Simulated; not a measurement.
# AlB₂H₇O₂Si: one molecule under many settings, part 2 of 2

Gaussian basis; the settings change from run to run.

## (7) RPA/6-31++G**

Options: a point charge of 0.50 e beside it.

in.yaml reads:

```yaml
crystal:
  periodic: [false, false, false]
  atoms:
    - {symbol: B, position_ang: [-1.465742, 0.706309, -0.301824]}
    - {symbol: B, position_ang: [0.043541, 1.202693, 0.118191]}
    - {symbol: Si, position_ang: [0.865363, -0.197288, -0.829353]}
    - {symbol: O, position_ang: [0.614506, -1.800027, -0.762835]}
    - {symbol: O, position_ang: [1.937774, 0.031271, -2.017779]}
    - {symbol: Al, position_ang: [-0.185887, 0.116098, 1.907085]}
    - {symbol: H, position_ang: [-2.294036, 1.525324, -0.586645]}
    - {symbol: H, position_ang: [-1.858375, -0.436736, -0.314693]}
    - {symbol: H, position_ang: [0.488208, 2.308301, 0.081919]}
    - {symbol: H, position_ang: [0.090869, -2.095596, -0.005632]}
    - {symbol: H, position_ang: [2.279079, -0.745559, -2.469857]}
    - {symbol: H, position_ang: [-0.314531, -1.483021, 1.876752]}
    - {symbol: H, position_ang: [-0.180470, 0.833630, 3.319670]}
basis:
  gaussian: {orbitals: "6-31++G**", point_charges: [{charge: 0.50, position_ang: [6.424, 0.051, 0.904]}]}
hamiltonian: {xc: {name: HF}}
correlation: {method: rpa}
```

Run with:

```console
$ dft run in.yaml --threads 4 --pin off --events-out ev --progress --plain --max-ram 10444MiB
```

Standard output:

```text
Functional definition: HF
  name "HF"
  cite "Fock, Z. Phys. 61, 126 (1930) doi:10.1007/BF01340294"
  parent pbe
  exchange = exact_x
  correlation = 0
1429 factors; integrals over basis functions are off by at most 1.6e-3 eV
mean field evaluation 1: about -19967.9162 eV, gradient 5.0e1 eV
mean field evaluation 2: about -19967.9958 eV, gradient 5.0e1 eV
mean field evaluation 4: about -19973.7130 eV, gradient 4.3e0 eV
mean field evaluation 8: about -19973.7885 eV, gradient 9.3e-4 eV
mean field -19973.78847694 eV, -734.0231878073 hartree, gradient 3.5e-6 eV, S^2 0.000000; 0 other end points of the search recorded, 0 dependent functions left out
14 core orbitals not correlated: weight in the atoms' cores, before any rotation towards them, 1.000 or more for the frozen orbitals, at most 0.000 for the correlated occupied ones
reference -19973.78847694 eV, -734.0231878073 hartree; 16, 16 occupied and 134, 134 virtual orbitals, 1429 factors
Total energy: -19996.65268524 eV, -734.8634319644 hartree
```

Run time: 1.9 s. Hardware: 4 threads of Arm Neoverse V2, shared host.

## (8) PBE-QIDH/6-31++G**

Set apart from the defaults: atoms shaken by 0.08 Å, density fitting with cc-pVTZ-jkfit, a point charge of 2.00 e beside it.

in.yaml reads:

```yaml
crystal:
  periodic: [false, false, false]
  atoms:
    - {symbol: B, position_ang: [-1.469663, 0.697752, -0.258653]}
    - {symbol: B, position_ang: [-0.066059, 1.252402, 0.097691]}
    - {symbol: Si, position_ang: [0.814734, -0.275010, -0.827538]}
    - {symbol: O, position_ang: [0.507223, -1.681383, -0.673094]}
    - {symbol: O, position_ang: [1.942093, 0.009614, -2.208421]}
    - {symbol: Al, position_ang: [-0.207201, 0.095748, 1.792930]}
    - {symbol: H, position_ang: [-2.364161, 1.508169, -0.634917]}
    - {symbol: H, position_ang: [-1.854700, -0.502338, -0.268845]}
    - {symbol: H, position_ang: [0.513140, 2.441210, 0.096795]}
    - {symbol: H, position_ang: [0.289903, -2.291225, -0.011184]}
    - {symbol: H, position_ang: [2.336401, -0.753073, -2.518605]}
    - {symbol: H, position_ang: [-0.248298, -1.575789, 1.898086]}
    - {symbol: H, position_ang: [-0.319920, 0.768297, 3.147936]}
basis:
  gaussian: {orbitals: "6-31++G**", fitting: {mean_field: cc-pVTZ-jkfit}, point_charges: [{charge: 2.00, position_ang: [7.303, 0.775, 0.029]}]}
hamiltonian: {xc: {name: PBE-QIDH}}
output: {forces: true}
```

Launched as before.

Standard output (excerpt; [...] marks lines left out):

```text
Functional definition: PBE-QIDH
  name "PBE-QIDH"
  cite "Brémond, Sancho-García, Pérez-Jiménez & Adamo, J. Chem. Phys. 141, 031101 (2014) doi:10.1063/1.4890314"
  cite "Perdew, Burke & Ernzerhof, Phys. Rev. Lett. 77, 3865 (1996) doi:10.1103/PhysRevLett.77.3865"
[...]
768 factors; integrals over basis functions are off by at most 1.7e-1 eV
[...]
mean field -20006.19766355 eV, -735.2142034478 hartree, gradient 8.0e-6 eV, S^2 0.000000; 0 other end points of the search recorded, 0 dependent functions left out
14 core orbitals not correlated: weight in the atoms' cores, before any rotation towards them, 1.000 or more for the frozen orbitals, at most 0.000 for the correlated occupied ones
reference -20006.19770172 eV, -735.2142048505 hartree; 16, 16 occupied and 134, 134 virtual orbitals, 768 factors
second order -22.50477099 eV of doubles, -0.00000000 eV of singles
[...]
Atom 3 at     0.507223    -1.681383    -0.673094 Å, force    -0.666961    -7.992807    -0.927622 eV/Å
Atom 4 at     1.942093     0.009614    -2.208421 Å, force    -2.823219     1.944560     3.823843 eV/Å
Atom 5 at    -0.207201     0.095748     1.792930 Å, force    -0.431973    -1.519013     0.505846 eV/Å
Atom 6 at    -2.364161     1.508169    -0.634917 Å, force     1.018334    -0.927193     0.616395 eV/Å
Atom 7 at    -1.854700    -0.502338    -0.268845 Å, force     0.381988     1.132219     0.154204 eV/Å
Atom 8 at     0.513140     2.441210     0.096795 Å, force    -1.153869    -2.184646    -0.046434 eV/Å
Atom 9 at     0.289903    -2.291225    -0.011184 Å, force    -0.717124    -1.102899     1.307427 eV/Å
Atom 10 at     2.336401    -0.753073    -2.518605 Å, force     1.052561    -2.707516    -1.262914 eV/Å
Atom 11 at    -0.248298    -1.575789     1.898086 Å, force     0.190094     0.837363    -0.251707 eV/Å
Atom 12 at    -0.319920     0.768297     3.147936 Å, force     0.067938     0.512326     0.863503 eV/Å
Dipole moment:    -0.108339    -0.811713    -0.004011 e Å
```

It took 7.5 s on 4 threads of Arm Neoverse V2, shared host.

Largest force 11.214 eV/Å, dipole 3.93 D.

## (9) PBEsol/def2-TZVPD

This run has atoms shaken by 0.08 Å.

in.yaml reads:

```yaml
crystal:
  periodic: [false, false, false]
  atoms:
    - {symbol: B, position_ang: [-1.461033, 0.677272, -0.161259]}
    - {symbol: B, position_ang: [0.088507, 1.086607, 0.103131]}
    - {symbol: Si, position_ang: [0.871110, -0.307586, -0.801277]}
    - {symbol: O, position_ang: [0.689558, -1.852300, -0.690696]}
    - {symbol: O, position_ang: [1.905916, 0.014554, -2.010853]}
    - {symbol: Al, position_ang: [-0.152626, 0.141575, 2.020275]}
    - {symbol: H, position_ang: [-2.378602, 1.523147, -0.683877]}
    - {symbol: H, position_ang: [-1.853754, -0.508335, -0.259693]}
    - {symbol: H, position_ang: [0.514293, 2.277135, 0.039589]}
    - {symbol: H, position_ang: [0.072228, -2.074247, 0.094089]}
    - {symbol: H, position_ang: [2.244003, -0.759606, -2.487601]}
    - {symbol: H, position_ang: [-0.065766, -1.583738, 1.898940]}
    - {symbol: H, position_ang: [-0.198381, 0.951427, 3.501355]}
basis:
  gaussian: {orbitals: def2-TZVPD}
hamiltonian: {xc: {name: PBEsol}}
```

The command is unchanged.

Standard output:

```text
Functional definition: PBEsol
  name "PBEsol"
  cite "Perdew et al., Phys. Rev. Lett. 100, 136406 (2008) doi:10.1103/PhysRevLett.100.136406"
  cite "Perdew, Burke & Ernzerhof, Phys. Rev. Lett. 77, 3865 (1996) doi:10.1103/PhysRevLett.77.3865"
  parent pbesol
  exchange = pbesol_x
  correlation = pbesol_c
1594 factors; their error is unknown
mean field evaluation 1: about -19956.8694 eV, gradient 9.3e1 eV
mean field evaluation 2: about -19883.7099 eV, gradient 1.8e2 eV
mean field evaluation 4: about -19974.0099 eV, gradient 1.9e1 eV
mean field evaluation 8: about -19975.1489 eV, gradient 3.0e-1 eV
mean field evaluation 16: about -19975.1332 eV, gradient 5.5e-4 eV
mean field -19975.13315089 eV, -734.0726036637 hartree, gradient 3.0e-5 eV, S^2 0.000000; 0 other end points of the search recorded, 0 dependent functions left out
reference -19975.13323023 eV, -734.0726065794 hartree; 30, 30 occupied and 273, 273 virtual orbitals, 1594 factors
Total energy: -19975.13323023 eV, -734.0726065794 hartree
```

It took 4.5 s on 4 threads of Arm Neoverse V2, shared host.

## (10) B97/cc-pVTZ-DK

Options: high accuracy.

in.yaml reads:

```yaml
crystal:
  periodic: [false, false, false]
  atoms:
    - {symbol: B, position_ang: [-1.465742, 0.706309, -0.301824]}
    - {symbol: B, position_ang: [0.043541, 1.202693, 0.118191]}
    - {symbol: Si, position_ang: [0.865363, -0.197288, -0.829353]}
    - {symbol: O, position_ang: [0.614506, -1.800027, -0.762835]}
    - {symbol: O, position_ang: [1.937774, 0.031271, -2.017779]}
    - {symbol: Al, position_ang: [-0.185887, 0.116098, 1.907085]}
    - {symbol: H, position_ang: [-2.294036, 1.525324, -0.586645]}
    - {symbol: H, position_ang: [-1.858375, -0.436736, -0.314693]}
    - {symbol: H, position_ang: [0.488208, 2.308301, 0.081919]}
    - {symbol: H, position_ang: [0.090869, -2.095596, -0.005632]}
    - {symbol: H, position_ang: [2.279079, -0.745559, -2.469857]}
    - {symbol: H, position_ang: [-0.314531, -1.483021, 1.876752]}
    - {symbol: H, position_ang: [-0.180470, 0.833630, 3.319670]}
basis:
  gaussian: {orbitals: cc-pVTZ-DK}
hamiltonian: {xc: {name: B97}}
accuracy: high
```

Launched as before.

Standard output (excerpt; [...] marks lines left out):

```text
Functional definition: B97
  name "B97"
  cite "Becke, J. Chem. Phys. 107, 8554 (1997) doi:10.1063/1.475007"
[...]
      + integral(e_c_pw_opposite_spin*poly(b97_u_opposite, cos0, cos1, cos2))
5088 factors; integrals over basis functions are off by at most 1.2e-8 eV
[...]
mean field -20067.11305225 eV, -737.4528026924 hartree, gradient 1.2e-8 eV, S^2 0.000000; 0 other end points of the search recorded, 0 dependent functions left out
reference -20067.11305523 eV, -737.4528028021 hartree; 30, 30 occupied and 256, 256 virtual orbitals, 5088 factors
Total energy: -20067.11305523 eV, -737.4528028021 hartree
Relativity: scalar
```

Run time: 45 s. Hardware: 4 threads of Arm Neoverse V2, shared host; peak memory 2.9 GiB.

## (11) All runs side by side

```csv
level,charge,multiplicity,geometry,functions,energy (eV),time
B3LYP/def2-TZVPP,0,1,relaxed,306,-20041.482,4.6 s
B3LYP5/cc-pVTZ,0,1,relaxed,286,-20034.459,6.5 s
wPBEh/def2-mTZVPP,0,1,relaxed,170,-20027.262,2 s
PBE/def2-TZVPD,0,1,relaxed,303,-20025.109,3.4 s
r2SCAN0/def2-mTZVPP,1,2,shaken,170,-20024.212,9.5 s
RPA/6-31++G**,0,1,"relaxed, point charge",164,-19996.653,1.9 s
PBE-QIDH/6-31++G**,0,1,"shaken, point charge",164,-20013.699,7.5 s
PBEsol/def2-TZVPD,0,1,shaken,303,-19975.133,4.5 s
B97/cc-pVTZ-DK,0,1,relaxed,286,-20067.113,45 s
```

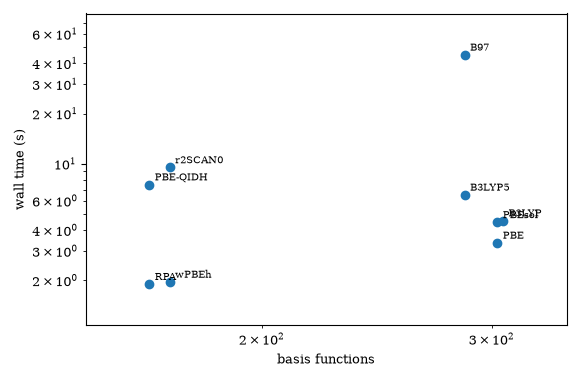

Wall time against the number of basis functions (shared host).

## (12) Outcome

What follows sums up all 2 parts.

| quantity | value |
| --- | --- |
| runs | 9 |
| quickest | RPA/6-31++G**, 1.9 s |
| slowest | B97/cc-pVTZ-DK, 45 s |
| spread of total energies, same state and geometry | 42.0 eV |
| dipole, same state and geometry | 2.64 to 2.86 D |

**Reading.** B97/cc-pVTZ-DK took 24 times as long as RPA/6-31++G**. The jobs differ in tasks and options as well as level. The totals spread over 42 eV; they can't be compared across methods or bases. Some of these runs are scalar-relativistic and others not, which shifts the totals of all-electron atoms past neon by eV; core potentials, where a basis has them, take the core out of the total altogether. At the PBE0-D4/def2-TZVP geometry and in the same state, runs without warnings or point charges leave forces up to 0.67 eV/Å (PBE/def2-TZVPD).
